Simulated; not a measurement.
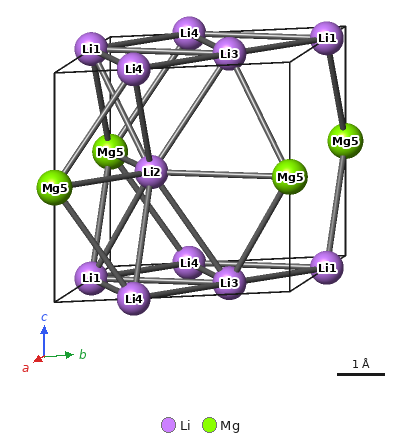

*The starting structure (ball-and-stick view of the cell of the calculation, seen slightly off an axis; atoms are numbered from 1 in the order of the input).*

Near neighbours in the crystal (not all of them lie inside the picture): Li has 8 Li at 3.05 to 3.09 Å and 2 Mg at 3.07 Å; Li has 6 Li at 3.06 Å and 3 Mg at 3.06 Å; Mg has 9 Li at 3.06 to 3.07 Å.

Geometry relaxation of Li4Mg (part 1 of 2)

Li4Mg (P-6, 5 atoms in the cell), computed with DFT, PBE, plane waves, PAW, no spin polarisation.

The structure derives from a Materials Project entry. Figures and captions count atoms from 1; the log counts them from 0 in places.

The input:
```yaml
crystal:
  lattice:
    - [5.2990472204, 0.0, 0.0]
    - [-2.6495236102, 4.5891095087, 0.0]
    - [0.0, 0.0, 4.9966375793]
  atoms:
    - { symbol: Li, position: [0.3363017654, 0.0, 0.0] }
    - { symbol: Li, position: [0.6666666667, 0.3333333333, 0.5] }
    - { symbol: Li, position: [0.6636982346, 0.6636982346, 0.0] }
    - { symbol: Li, position: [0.0, 0.3363017654, 0.0] }
    - { symbol: Mg, position: [0.0, 0.0, 0.5] }
basis:
  ecutwfc: 420
kpoints:
  mp_grid: { grid: [6, 6, 6] }
hamiltonian:
  xc: pbe
scf:
  occupations: { method: gaussian, width: 0.1 }
  algorithm: direct_min
output:
  forces: true
  eigenvalues: true
  stress: true
relax:
  adjacent_minimum: "off"
  f_tol: 0.025
  max_steps: 70
  cell: { stress_tol: 0.12 }
```

Hardware: 2 threads of Intel Xeon (Sapphire Rapids), 16 GiB of memory available, shared host.

Launch command:
```bash
dft run input.yaml --threads 2 --pin off --max-ram 5120MiB --backend cpu --events-out ev --progress --plain --runs-dir out
```

The program's output:
```
Engine: dft, x86_64-unknown-linux-gnu
Pseudopotentials: kind: paw
Pseudopotential: Li, paw, valence charge 3, recommended cutoff 420 eV (normal), Li.paw
Pseudopotential: Mg, paw, valence charge 10, recommended cutoff 420 eV (normal), Mg.paw
Functional definition: PBE
  parameter kappa = 0.804
  parameter beta = 0.06672455060314922
  exchange = pbe_x(kappa = kappa, mu = beta*pi^2/3)
  correlation = pbe_c(beta = beta)
Crystal: 5 atoms, lattice volume = 121.508 Å³
Basis set: ecut = 420 eV, 2387 PW (Γ), exchange–correlation on 72×72×72 points (8 copies of the dense FFT grid, shifted against one another)
Bands: 16, of which v1, the nominal top of the filled ones, is band 11 counted from 1 (10 counted from 0)
Symmetry: 6 space group operations
Space group: P-6 (ITA 174), of the structure as read, at distance tolerance 5.0e-5 Å
k-points: 32 of 216 (time reversal used)
Non-local potential: Li, projectors of the file, l = 0: 3, l = 1: 2, l = 2: 1
Non-local potential: Mg, projectors of the file, l = 0: 3, l = 1: 2, l = 2: 1
PAW form: soft (Blöchl's): semilocal exchange-correlation on the pseudo side does not see the compensation charge
PAW one-centre angular grid: Li, 110 points (default); XC on 64 Gauss nodes
PAW one-centre angular grid: Mg, 110 points (default); XC on 64 Gauss nodes
Initial density: superposition of atomic densities (neutral atoms: chi_scale 0, normalization atom), corrected by the library's trained network
Initial wavefunctions: pseudopotential atomic-orbital guess
Functional: x = pbe(κ = 0.804, μ = 0.2195149727645171), c = pbe(β = 0.06672455060314922)
SCF iter   1: F=—  HF=-2741.923616 eV  |F-HF|=—  |Δ(HF+E_count)|=         —  Δρ=9.02e-4  dr2=3.15e-3  ethr=1.77e-3  ⟨swp⟩=12.9  Hψ=2887  notcnv=0
preconditioner: auto → Kerker (q_TF=auto, 2.052 Å⁻¹)  [metal: Δε(μ)=0.033 eV  Ē_g=3.868 eV  σ=0.100 eV  W_gap=0.18  n_scr=20 (ndim 8)  ℏωp=8.3 eV  f_vac=0.000  D(μ)=2.20/eV (n_scr^D=8)]
iter 2 solved again at ethr=6.87e-7 eV; its pass at ethr=1.43e-5 eV (dr2=1.51e-4 eV) is discarded
SCF iter   2: F=—  HF=-2741.923147 eV  |F-HF|=—  |Δ(HF+E_count)|=   4.69e-4  Δρ=1.75e-4  dr2=1.66e-4  ethr=6.87e-7  ⟨swp⟩=3.6  Hψ=2090  notcnv=0  defer=3
SCF iter   3: F=—  HF=-2741.923092 eV  |F-HF|=—  |Δ(HF+E_count)|=   5.49e-5  Δρ=2.26e-5  dr2=1.35e-6  ethr=6.87e-7  ⟨swp⟩=2.2  Hψ=882  notcnv=0  defer=2
SCF iter   4: F=-2741.923092 eV  HF=-2741.923092 eV  |F-HF|=5.42e-9  |Δ(HF+E_count)|=   1.26e-7  Δρ=3.26e-6  dr2=6.34e-9  ethr=6.13e-9  ⟨swp⟩=4.0  Hψ=1257  notcnv=0
SCF 1 converged in 4 iterations: F = -2741.923092 eV  dr2 = 6.34e-9
  Residual-converged pass: ⟨swp⟩=3.8  Hψ=1246  notcnv=0  max |occ|·‖R‖ = 6.6e-6 eV (tolerance 6.7e-6 eV)  dr2=6.37e-9  dr2_onsite=7.78e-9  max |Δocc| = 1.9e-8
  greatest PAW one-centre occupation: 1.000 electrons in one spin orbital (limit 2), on the Mg atom at site 4 (counted from 0), in its partial waves of l = 0
relax step   1: F+E_penalty+E_count = -2741.92309208 eV  Δ(F+E_penalty+E_count) = +0.000e0 eV  max|allowed force component| = 6.236e-2 eV/Å  Δτ_max = 0.0000 Å  P = -0.665 GPa  Ω = 121.508 Å³  (4 SCF iters, dr2 threshold 1.00e-7 eV, accepted)
Crystal: 5 atoms, lattice volume = 117.111 Å³
Basis set: ecut = 420 eV, 2267 PW (Γ), exchange–correlation on 72×72×72 points (8 copies of the dense FFT grid, shifted against one another)
Initial density: handed on by an earlier stage of this run
Initial wavefunctions: those handed on with the density
iter 1 solved again at ethr=1.17e-5 eV; its pass at ethr=1.00e-1 eV (dr2=2.58e-3 eV) is discarded
SCF iter   1: F=—  HF=-2741.941226 eV  |F-HF|=—  |Δ(HF+E_count)|=         —  Δρ=7.78e-4  dr2=2.82e-3  ethr=1.17e-5  ⟨swp⟩=8.4  Hψ=3306  notcnv=1
preconditioner: auto → Kerker (q_TF=auto, 2.065 Å⁻¹)  [metal: Δε(μ)=0.036 eV  Ē_g=3.950 eV  σ=0.100 eV  W_gap=0.20  n_scr=20 (ndim 8)  ℏωp=8.4 eV  f_vac=0.000  D(μ)=2.29/eV (n_scr^D=8)]
iter 2 solved again at ethr=5.42e-7 eV; its pass at ethr=1.17e-5 eV (dr2=1.19e-4 eV) is discarded
SCF iter   2: F=—  HF=-2741.940315 eV  |F-HF|=—  |Δ(HF+E_count)|=   9.11e-4  Δρ=1.68e-4  dr2=1.21e-4  ethr=5.42e-7  ⟨swp⟩=2.5  Hψ=1851  notcnv=0
SCF iter   3: F=—  HF=-2741.940271 eV  |F-HF|=—  |Δ(HF+E_count)|=   4.41e-5  Δρ=1.27e-5  dr2=1.97e-7  ethr=5.42e-7  ⟨swp⟩=2.0  Hψ=869  notcnv=0
SCF iter   4: F=-2741.940271 eV  HF=-2741.940271 eV  |F-HF|=8.74e-10  |Δ(HF+E_count)|=   3.09e-8  Δρ=7.88e-7  dr2=1.66e-9  ethr=8.97e-10  ⟨swp⟩=3.9  Hψ=1164  notcnv=0
the search or the solves at the SCF's close seem to have found levels that the self-consistency loop had missed (the run counts 3). By its estimate they hold under 1e-12 electrons; where the run keeps them, the occupations were computed again with them
SCF 2 converged in 4 iterations: F = -2741.940271 eV  dr2 = 1.66e-9
  Residual-converged pass: ⟨swp⟩=2.9  Hψ=993  notcnv=0  max |occ|·‖R‖ = 1.5e-5 eV (tolerance 1.5e-5 eV)  dr2=1.62e-9  dr2_onsite=1.83e-10  max |Δocc| = 3.5e-9
relax step   2: F+E_penalty+E_count = -2741.94027134 eV  Δ(F+E_penalty+E_count) = -1.718e-2 eV  max|allowed force component| = 2.702e-2 eV/Å  Δτ_max = 0.0481 Å  P = -0.274 GPa  Ω = 117.111 Å³  energy of the carried Pulay correction = +3.558e-5 eV  (4 SCF iters, dr2 threshold 5.00e-7 eV, accepted)
Crystal: 5 atoms, lattice volume = 114.273 Å³
Basis set: ecut = 420 eV, 2255 PW (Γ), exchange–correlation on 72×72×72 points (8 copies of the dense FFT grid, shifted against one another)
iter 1 solved again at ethr=8.10e-6 eV; its pass at ethr=1.00e-1 eV (dr2=1.78e-3 eV) is discarded
SCF iter   1: F=—  HF=-2741.944560 eV  |F-HF|=—  |Δ(HF+E_count)|=         —  Δρ=5.90e-4  dr2=1.60e-3  ethr=8.10e-6  ⟨swp⟩=7.7  Hψ=3207  notcnv=1
preconditioner: auto → Kerker (q_TF=auto, 2.073 Å⁻¹)  [metal: Δε(μ)=0.043 eV  Ē_g=4.006 eV  σ=0.100 eV  W_gap=0.23  n_scr=20 (ndim 8)  ℏωp=8.5 eV  f_vac=0.000  D(μ)=2.51/eV (n_scr^D=20)]
iter 2 solved again at ethr=3.60e-7 eV; its pass at ethr=7.29e-6 eV (dr2=7.91e-5 eV) is discarded
SCF iter   2: F=—  HF=-2741.944029 eV  |F-HF|=—  |Δ(HF+E_count)|=   5.31e-4  Δρ=1.40e-4  dr2=7.94e-5  ethr=3.60e-7  ⟨swp⟩=2.5  Hψ=1860  notcnv=0
SCF iter   3: F=—  HF=-2741.943999 eV  |F-HF|=—  |Δ(HF+E_count)|=   2.99e-5  Δρ=1.07e-5  dr2=3.75e-7  ethr=3.60e-7  ⟨swp⟩=2.0  Hψ=870  notcnv=0
SCF iter   4: F=-2741.943999 eV  HF=-2741.943999 eV  |F-HF|=1.72e-9  |Δ(HF+E_count)|=   8.05e-8  Δρ=9.19e-7  dr2=1.68e-9  ethr=1.71e-9  ⟨swp⟩=3.2  Hψ=981  notcnv=0
SCF 3 converged in 4 iterations: F = -2741.943999 eV  dr2 = 1.68e-9
  Residual-converged pass: ⟨swp⟩=3.0  Hψ=1115  notcnv=0  max |occ|·‖R‖ = 1.5e-5 eV (tolerance 1.5e-5 eV)  dr2=1.83e-9  dr2_onsite=1.24e-9  max |Δocc| = 4.2e-9
relax step   3: F+E_penalty+E_count = -2741.94399909 eV  Δ(F+E_penalty+E_count) = -3.728e-3 eV  max|allowed force component| = 1.845e-2 eV/Å  Δτ_max = 0.0082 Å  P = +0.078 GPa  Ω = 114.273 Å³  energy of the carried Pulay correction = +5.926e-5 eV  (4 SCF iters, dr2 threshold 5.00e-7 eV, accepted)
Crystal: 5 atoms, lattice volume = 114.097 Å³
Basis set: ecut = 420 eV, 2243 PW (Γ), exchange–correlation on 72×72×72 points (8 copies of the dense FFT grid, shifted against one another)
iter 1 solved again at ethr=1.19e-6 eV; its pass at ethr=1.00e-1 eV (dr2=2.62e-4 eV) is discarded
SCF iter   1: F=—  HF=-2741.945204 eV  |F-HF|=—  |Δ(HF+E_count)|=         —  Δρ=3.07e-4  dr2=3.67e-4  ethr=1.19e-6  ⟨swp⟩=9.3  Hψ=3321  notcnv=3
preconditioner: auto → Kerker (q_TF=auto, 2.074 Å⁻¹)  [metal: Δε(μ)=0.028 eV  Ē_g=4.007 eV  σ=0.100 eV  W_gap=0.16  n_scr=20 (ndim 8)  ℏωp=8.5 eV  f_vac=0.000  D(μ)=2.59/eV (n_scr^D=20)]
iter 2 solved again at ethr=8.30e-8 eV; its pass at ethr=1.19e-6 eV (dr2=1.83e-5 eV) is discarded
SCF iter   2: F=—  HF=-2741.945107 eV  |F-HF|=—  |Δ(HF+E_count)|=   9.70e-5  Δρ=6.30e-5  dr2=1.83e-5  ethr=8.30e-8  ⟨swp⟩=2.8  Hψ=1877  notcnv=0
SCF iter   3: F=—  HF=-2741.945101 eV  |F-HF|=—  |Δ(HF+E_count)|=   6.52e-6  Δρ=5.35e-6  dr2=8.27e-8  ethr=8.30e-8  ⟨swp⟩=2.0  Hψ=870  notcnv=0
SCF iter   4: F=-2741.945101 eV  HF=-2741.945101 eV  |F-HF|=1.76e-10  |Δ(HF+E_count)|=   4.36e-9  Δρ=5.70e-7  dr2=5.90e-10  ethr=3.76e-10  ⟨swp⟩=4.2  Hψ=1054  notcnv=0
SCF 4 converged in 4 iterations: F = -2741.945101 eV  dr2 = 5.90e-10
  Residual-converged pass: ⟨swp⟩=3.2  Hψ=1159  notcnv=0  max |occ|·‖R‖ = 5.1e-6 eV (tolerance 5.1e-6 eV)  dr2=6.39e-10  dr2_onsite=3.14e-11  max |Δocc| = 1.1e-9
relax step   4: F+E_penalty+E_count = -2741.94510071 eV  Δ(F+E_penalty+E_count) = -1.102e-3 eV  max|allowed force component| = 2.586e-3 eV/Å  Δτ_max = 0.0137 Å  P = +0.070 GPa  Ω = 114.097 Å³  energy of the carried Pulay correction = +6.074e-5 eV  (4 SCF iters, dr2 threshold 5.91e-8 eV, accepted)
Crystal: 5 atoms, lattice volume = 113.965 Å³
Basis set: ecut = 420 eV, 2229 PW (Γ), exchange–correlation on 72×72×72 points (8 copies of the dense FFT grid, shifted against one another)
iter 1 solved again at ethr=6.26e-6 eV; its pass at ethr=1.00e-1 eV (dr2=1.38e-3 eV) is discarded
SCF iter   1: F=—  HF=-2741.949421 eV  |F-HF|=—  |Δ(HF+E_count)|=         —  Δρ=6.21e-4  dr2=9.73e-4  ethr=6.26e-6  ⟨swp⟩=9.6  Hψ=3396  notcnv=0
preconditioner: auto → Kerker (q_TF=auto, 2.074 Å⁻¹)  [metal: Δε(μ)=0.036 eV  Ē_g=4.001 eV  σ=0.100 eV  W_gap=0.19  n_scr=20 (ndim 8)  ℏωp=8.5 eV  f_vac=0.000  D(μ)=2.11/eV (n_scr^D=8)]
iter 2 solved again at ethr=1.64e-7 eV; its pass at ethr=4.42e-6 eV (dr2=3.61e-5 eV) is discarded
SCF iter   2: F=—  HF=-2741.949335 eV  |F-HF|=—  |Δ(HF+E_count)|=   8.60e-5  Δρ=8.71e-5  dr2=3.68e-5  ethr=1.64e-7  ⟨swp⟩=2.8  Hψ=1869  notcnv=0
SCF iter   3: F=—  HF=-2741.949322 eV  |F-HF|=—  |Δ(HF+E_count)|=   1.24e-5  Δρ=9.56e-6  dr2=2.64e-7  ethr=1.64e-7  ⟨swp⟩=2.0  Hψ=870  notcnv=0
SCF iter   4: F=-2741.949322 eV  HF=-2741.949322 eV  |F-HF|=5.68e-10  |Δ(HF+E_count)|=   2.63e-8  Δρ=8.64e-7  dr2=7.34e-10  ethr=1.20e-9  ⟨swp⟩=3.3  Hψ=994  notcnv=0
the search or the solves at the SCF's close seem to have found levels that the self-consistency loop had missed (the run counts 2). By its estimate they hold under 1e-12 electrons; where the run keeps them, the occupations were computed again with them
SCF 5 converged in 4 iterations: F = -2741.949322 eV  dr2 = 7.34e-10
  Residual-converged pass: ⟨swp⟩=3.9  Hψ=1300  notcnv=0  max |occ|·‖R‖ = 5.3e-6 eV (tolerance 5.4e-6 eV)  dr2=7.46e-10  dr2_onsite=3.84e-10  max |Δocc| = 1.8e-9
relax step   5: F+E_penalty+E_count = -2741.94932237 eV  Δ(F+E_penalty+E_count) = -4.222e-3 eV  max|allowed force component| = 1.944e-2 eV/Å  Δτ_max = 0.0247 Å  P = +0.028 GPa  Ω = 113.965 Å³  energy of the carried Pulay correction = +6.186e-5 eV  (4 SCF iters, dr2 threshold 6.53e-8 eV, accepted)
Crystal: 5 atoms, lattice volume = 113.152 Å³
Basis set: ecut = 420 eV, 2217 PW (Γ), exchange–correlation on 72×72×72 points (8 copies of the dense FFT grid, shifted against one another)
iter 1 solved again at ethr=2.22e-5 eV; its pass at ethr=1.00e-1 eV (dr2=4.89e-3 eV) is discarded
SCF iter   1: F=—  HF=-2741.946163 eV  |F-HF|=—  |Δ(HF+E_count)|=         —  Δρ=9.90e-4  dr2=1.83e-3  ethr=2.22e-5  ⟨swp⟩=8.3  Hψ=3422  notcnv=0
preconditioner: auto → Kerker (q_TF=auto, 2.077 Å⁻¹)  [metal: Δε(μ)=0.022 eV  Ē_g=4.018 eV  σ=0.100 eV  W_gap=0.12  n_scr=20 (ndim 8)  ℏωp=8.6 eV  f_vac=0.000  D(μ)=1.36/eV (n_scr^D=8)]
iter 2 solved again at ethr=2.10e-7 eV; its pass at ethr=8.32e-6 eV (dr2=4.62e-5 eV) is discarded
SCF iter   2: F=—  HF=-2741.946306 eV  |F-HF|=—  |Δ(HF+E_count)|=   1.43e-4  Δρ=1.10e-4  dr2=4.91e-5  ethr=2.10e-7  ⟨swp⟩=3.3  Hψ=1897  notcnv=0
SCF iter   3: F=—  HF=-2741.946290 eV  |F-HF|=—  |Δ(HF+E_count)|=   1.52e-5  Δρ=1.46e-5  dr2=5.22e-7  ethr=2.10e-7  ⟨swp⟩=3.0  Hψ=933  notcnv=0
SCF iter   4: F=-2741.946290 eV  HF=-2741.946290 eV  |F-HF|=1.94e-9  |Δ(HF+E_count)|=   6.80e-8  Δρ=1.73e-6  dr2=2.29e-9  ethr=2.37e-9  ⟨swp⟩=3.3  Hψ=1010  notcnv=0
the search or the solves at the SCF's close seem to have found levels that the self-consistency loop had missed (the run counts 1). By its estimate they hold under 1e-12 electrons; where the run keeps them, the occupations were computed again with them
SCF 6 converged in 4 iterations: F = -2741.946290 eV  dr2 = 2.29e-9
  Residual-converged pass: ⟨swp⟩=4.0  Hψ=1370  notcnv=0  max |occ|·‖R‖ = 6.0e-6 eV (tolerance 6.2e-6 eV)  dr2=2.19e-9  dr2_onsite=1.36e-9  max |Δocc| = 3.7e-9
relax step   6: F+E_penalty+E_count = -2741.94629050 eV  Δ(F+E_penalty+E_count) = +3.032e-3 eV  max|allowed force component| = 6.669e-3 eV/Å  Δτ_max = 0.0393 Å  P = +0.034 GPa  Ω = 113.152 Å³  energy of the carried Pulay correction = +6.876e-5 eV  (4 SCF iters, dr2 threshold 8.65e-8 eV, rejected (line search))
Crystal: 5 atoms, lattice volume = 113.706 Å³
iter 1 solved again at ethr=7.30e-6 eV; its pass at ethr=1.00e-1 eV (dr2=1.61e-3 eV) is discarded
SCF iter   1: F=—  HF=-2741.949445 eV  |F-HF|=—  |Δ(HF+E_count)|=         —  Δρ=6.36e-4  dr2=1.03e-3  ethr=7.30e-6  ⟨swp⟩=8.2  Hψ=3351  notcnv=0
preconditioner: auto → Kerker (q_TF=auto, 2.075 Å⁻¹)  [metal: Δε(μ)=0.086 eV  Ē_g=4.018 eV  σ=0.100 eV  W_gap=0.40  n_scr=20 (ndim 8)  ℏωp=8.5 eV  f_vac=0.000  D(μ)=1.74/eV (n_scr^D=8)]
iter 2 solved again at ethr=2.07e-7 eV; its pass at ethr=4.68e-6 eV (dr2=4.56e-5 eV) is discarded
SCF iter   2: F=—  HF=-2741.949340 eV  |F-HF|=—  |Δ(HF+E_count)|=   1.05e-4  Δρ=9.85e-5  dr2=4.60e-5  ethr=2.07e-7  ⟨swp⟩=2.8  Hψ=1876  notcnv=0
SCF iter   3: F=—  HF=-2741.949324 eV  |F-HF|=—  |Δ(HF+E_count)|=   1.62e-5  Δρ=1.26e-5  dr2=4.43e-7  ethr=2.07e-7  ⟨swp⟩=2.0  Hψ=868  notcnv=0
SCF iter   4: F=—  HF=-2741.949324 eV  |F-HF|=—  |Δ(HF+E_count)|=   8.31e-8  Δρ=8.99e-7  dr2=1.12e-9  ethr=2.02e-9  ⟨swp⟩=3.1  Hψ=959  notcnv=0
SCF iter   5: F=-2741.949324 eV  HF=-2741.949324 eV  |F-HF|=7.28e-11  |Δ(HF+E_count)|=   3.50e-9  Δρ=3.87e-7  dr2=6.76e-11  ethr=5.11e-12  ⟨swp⟩=4.1  Hψ=1483  notcnv=0
the search or the solves at the SCF's close seem to have found levels that the self-consistency loop had missed (the run counts 2). By its estimate they hold under 1e-12 electrons; where the run keeps them, the occupations were computed again with them
SCF 7 converged in 5 iterations: F = -2741.949324 eV  dr2 = 6.76e-11
  Residual-converged pass: ⟨swp⟩=3.2  Hψ=1004  notcnv=0  max |occ|·‖R‖ = 3.4e-7 eV (tolerance 3.6e-7 eV)  dr2=6.80e-11  dr2_onsite=6.64e-11  max |Δocc| = 1.3e-8
relax step   7: F+E_penalty+E_count = -2741.94932355 eV  Δ(F+E_penalty+E_count) = -1.175e-6 eV  max|allowed force component| = 7.637e-4 eV/Å  Δτ_max = 0.0148 Å  P = +0.048 GPa  Ω = 113.706 Å³  energy of the carried Pulay correction = +6.405e-5 eV  (5 SCF iters, rejected (line search))
Crystal: 5 atoms, lattice volume = 113.933 Å³
iter 1 solved again at ethr=1.34e-6 eV; its pass at ethr=1.00e-1 eV (dr2=2.94e-4 eV) is discarded
```

Time and hardware: the run behind this (5 atoms in its input) needed 29 s of wall time on 2 threads of Intel Xeon Platinum 8488C (Sapphire Rapids). The machine was shared with other jobs. The program was a development build.
